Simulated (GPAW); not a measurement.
# The Pd L₃ edge of LiPd beside the emission into the same level

LiPd in the hexagonal space group P6̄m2; a = 2.767 Å and c = 4.131 Å. Nearest to the absorbing atom are six Li at 2.61 Å and six Pd at 2.77 Å. GPAW gave the spectrum, with LDA and dipole transitions into the empty bands. The core level stays filled, so the final states are those of the ground state. Each line is drawn as a Gaussian of 2.25 eV full width that widens to 3.5 eV at 25 eV.

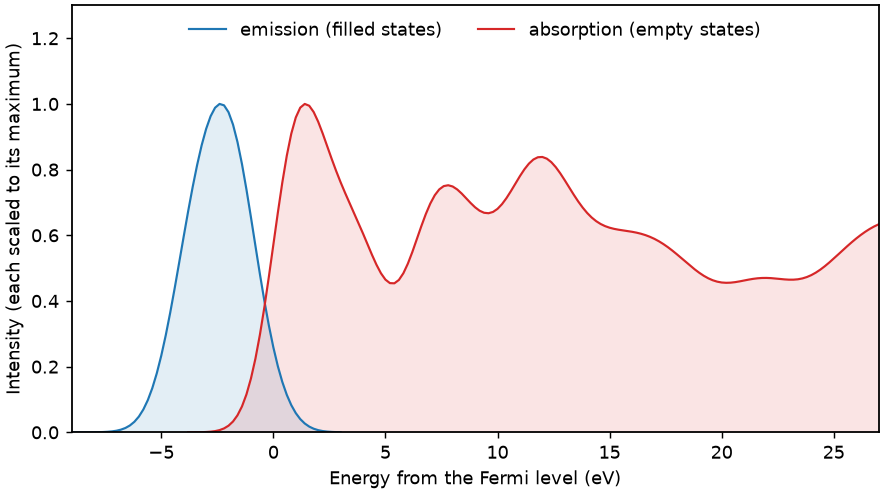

The emission is strongest 2.4 eV below the Fermi level, the absorption 1.4 eV above it. There is no gap on the mesh used, so the filled and empty parts meet. Both parts show the d and s character at the Pd atom: emission that of the filled bands, absorption that of the empty ones. Such bands belong to the neighbours as well. Only the L₃ part is shown: the L₂ edge isn't added. The missing core hole would change the absorption, in the first few eV most of all.

Unless a measurement is named, the values are calculated.

Run times and hardware (GPAW, LDA, LiPd, 2 atoms, cutoff 500 eV), all on 4 MPI ranks of Arm Neoverse V2, shared host:

| run | k-mesh | spectrum's k-mesh | empty bands | wall time |
| --- | --- | --- | --- | --- |
| SCF | 10×10×6 | – | – | 6.3 s |
| core-level spectrum | 14×14×8 | 13×13×8 | 25 | 28 s |
